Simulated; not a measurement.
**Geometry relaxation, with input and output: C2H2**

- system: C2H2
- method: RKS PBE0-D4/def2-TZVP

Figures and captions count atoms from 1; the log counts them from 0 in places.

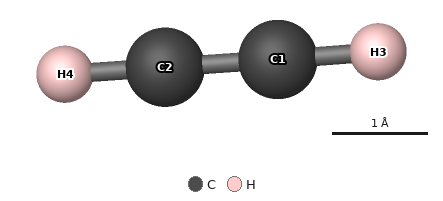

*The structure as given in the input (ball-and-stick view, seen at a tilt; atoms are numbered from 1 in the order of the input).*

Bond lengths as drawn: C–C 1.20 Å and C–H 1.06 Å.

**Input file**
```yaml
crystal:
  periodic: [false, false, false]
  atoms:
    - {symbol: C, position_ang: [-0.016929, -0.431846, -1.531664]}
    - {symbol: C, position_ang: [0.009230, 0.762290, -1.449441]}
    - {symbol: H, position_ang: [-0.040106, -1.494603, -1.594793]}
    - {symbol: H, position_ang: [0.032354, 1.824305, -1.377684]}
basis:
  gaussian: {orbitals: def2-TZVP}
hamiltonian: {xc: pbe0, dispersion: d4}
relax: {f_tol: 0.005, max_steps: 200}
```

Launch command:
```bash
dft run in.yaml --threads 4 --pin off --events-out ev --progress --plain --max-ram 9574MiB
```

**What the program printed**
```
Functional definition: PBE0
  name "PBE0"
  cite "Adamo & Barone, J. Chem. Phys. 110, 6158 (1999) doi:10.1063/1.478522"
  cite "Perdew, Burke & Ernzerhof, Phys. Rev. Lett. 77, 3865 (1996) doi:10.1103/PhysRevLett.77.3865"
  parent pbe
  parameter a = 0.25
  parameter kappa = 0.804
  parameter beta = 0.06672455060314922
  exchange = (1 - a)*pbe_x(kappa = kappa, mu = beta*pi^2/3) + a*exact_x
  correlation = pbe_c(beta = beta)
448 factors; their error is unknown
mean field evaluation 1: about -2098.2824 eV, gradient 4.1e1 eV
mean field evaluation 2: about -2098.5107 eV, gradient 3.8e1 eV
mean field evaluation 4: about -2102.2469 eV, gradient 7.6e-2 eV
mean field evaluation 8: about -2102.2468 eV, gradient 1.2e-2 eV
mean field -2102.24679999 eV, -77.2561449456 hartree, gradient 2.0e-5 eV, S^2 0.000000; 0 other end points of the search recorded, 0 dependent functions left out
the calculation of the forces begins
reference -2102.24682118 eV, -77.2561457245 hartree; 7, 7 occupied and 67, 67 virtual orbitals, 448 factors
relax step   1: F+E_penalty+E_count = -2102.27090083 eV  Δ(F+E_penalty+E_count) = +0.000e0 eV  max|allowed force component| = 2.832e-2 eV/Å  Δτ_max = 0.0000 Å  (23 SCF iters, accepted)
these checks for a lower state are left out or cut short: starts, cluster_reference, orbital_swaps, neighbouring_geometries, increment
448 factors; their error is unknown
mean field evaluation 16: about -2102.2466 eV, gradient 3.8e-1 eV
mean field -2102.24682236 eV, -77.2561457677 hartree, gradient 1.0e-5 eV, S^2 0.000000; 0 other end points of the search recorded, 0 dependent functions left out
the calculation of the forces begins
reference -2102.24684356 eV, -77.2561465466 hartree; 7, 7 occupied and 67, 67 virtual orbitals, 448 factors
relax step   2: F+E_penalty+E_count = -2102.27092347 eV  Δ(F+E_penalty+E_count) = -2.264e-5 eV  max|allowed force component| = 1.991e-2 eV/Å  Δτ_max = 0.0006 Å  (29 SCF iters, accepted)
these checks for a lower state are left out or cut short: starts, cluster_reference, orbital_swaps, neighbouring_geometries, increment
448 factors; their error is unknown
mean field -2102.24686124 eV, -77.2561471966 hartree, gradient 1.1e-5 eV, S^2 0.000000; 0 other end points of the search recorded, 0 dependent functions left out
the calculation of the forces begins
reference -2102.24688244 eV, -77.2561479755 hartree; 7, 7 occupied and 67, 67 virtual orbitals, 448 factors
relax step   3: F+E_penalty+E_count = -2102.27096248 eV  Δ(F+E_penalty+E_count) = -3.901e-5 eV  max|allowed force component| = 1.603e-2 eV/Å  Δτ_max = 0.0022 Å  (29 SCF iters, accepted)
these checks for a lower state are left out or cut short: starts, cluster_reference, orbital_swaps, neighbouring_geometries, increment
448 factors; their error is unknown
mean field evaluation 32: about -2102.2469 eV, gradient 5.5e-3 eV
mean field -2102.24687103 eV, -77.2561475561 hartree, gradient 1.1e-5 eV, S^2 0.000000; 0 other end points of the search recorded, 0 dependent functions left out
the calculation of the forces begins
reference -2102.24689222 eV, -77.2561483350 hartree; 7, 7 occupied and 67, 67 virtual orbitals, 448 factors
relax step   4: F+E_penalty+E_count = -2102.27097212 eV  Δ(F+E_penalty+E_count) = -9.637e-6 eV  max|allowed force component| = 1.147e-4 eV/Å  Δτ_max = 0.0011 Å  (30 SCF iters, accepted)
```

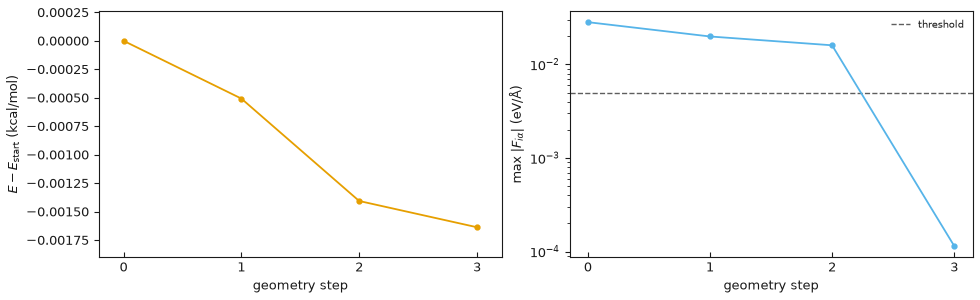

*Progress of the relaxation, step by step (the first geometry is step 0 here and step 1 in the log).*

The energy falls by next to nothing (0.0 kcal/mol) in 3 geometry steps. The largest force component goes from 0.028 to 0.00012 eV/Å. No atom moves by more than 0.005 Å after the best rigid fit.

```
448 factors; their error is unknown
mean field -2102.24687103 eV, -77.2561475561 hartree, gradient 1.1e-5 eV, S^2 0.000000; 1 other end points of the search recorded, 0 dependent functions left out
the calculation of the forces begins
reference -2102.24689222 eV, -77.2561483350 hartree; 7, 7 occupied and 67, 67 virtual orbitals, 448 factors
Total energy: -2102.27099331 eV, -77.2570340337 hartree
Atom 0 at    -0.016904    -0.432033    -1.527705 Å, force     0.000004     0.000088     0.000115 eV/Å
Atom 1 at     0.009178     0.762106    -1.449095 Å, force    -0.000003    -0.000064    -0.000079 eV/Å
Atom 2 at    -0.040103    -1.494226    -1.597584 Å, force    -0.000002    -0.000073    -0.000055 eV/Å
Atom 3 at     0.032377     1.824299    -1.379199 Å, force     0.000002     0.000049     0.000019 eV/Å
Dipole moment:    -0.000000    -0.000000     0.000004 e Å
```

**Trajectory as extended XYZ (Å, eV, eV/Å), 4 frames, from step=1 to step=4**
```
4
Properties=species:S:1:pos:R:3:forces:R:3 step=1 energy=-2102.27090
C    -0.0169   -0.4318   -1.5317    0.0007   0.0195   0.0246
C     0.0092    0.7623   -1.4494   -0.0010  -0.0283  -0.0075
H    -0.0401   -1.4946   -1.5948    0.0001   0.0062  -0.0136
H     0.0324    1.8243   -1.3777    0.0002   0.0027  -0.0035
4
Properties=species:S:1:pos:R:3:forces:R:3 step=2 energy=-2102.27092
C    -0.0169   -0.4318   -1.5311    0.0002  -0.0038   0.0199
C     0.0092    0.7621   -1.4492   -0.0003   0.0013  -0.0060
H    -0.0401   -1.4944   -1.5953    0.0000   0.0021  -0.0116
H     0.0324    1.8242   -1.3781    0.0001   0.0004  -0.0023
4
Properties=species:S:1:pos:R:3:forces:R:3 step=3 energy=-2102.27096
C    -0.0169   -0.4319   -1.5288   -0.0001  -0.0109   0.0076
C     0.0092    0.7620   -1.4483    0.0002   0.0160  -0.0059
H    -0.0401   -1.4941   -1.5971   -0.0001  -0.0034  -0.0036
H     0.0324    1.8243   -1.3794    0.0000  -0.0016   0.0020
4
Properties=species:S:1:pos:R:3:forces:R:3 step=4 energy=-2102.27097
C    -0.0169   -0.4320   -1.5277    0.0000   0.0001   0.0001
C     0.0092    0.7621   -1.4491    0.0000  -0.0001  -0.0001
H    -0.0401   -1.4942   -1.5976    0.0000  -0.0001  -0.0001
H     0.0324    1.8243   -1.3792    0.0000   0.0000   0.0000
```

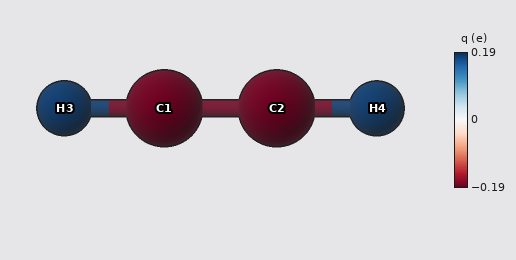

*Mulliken charges, as the colour of each atom (ball-and-stick view, seen on its broad side; atoms are numbered from 1 in the order of the input; Mulliken charges depend strongly on the basis).*

By element: C −0.19 and H +0.19 e.

**Summary**

- outcome: converged
- total energy: −2102.2710 eV
- mean-field energy: −2102.2469 eV
- dispersion energy: −0.0241 eV
- SCF solution under orbital rotations: stable
- largest force (length of the vector) at the end: under 0.001 eV/Å
- dipole moment: 0.00 D
- hardware: 4 threads of Arm Neoverse V1, 23 GiB of memory available, shared host
- wall time: 1.5 s (CPU time 4.6 s)
- peak memory: 0.51 GiB
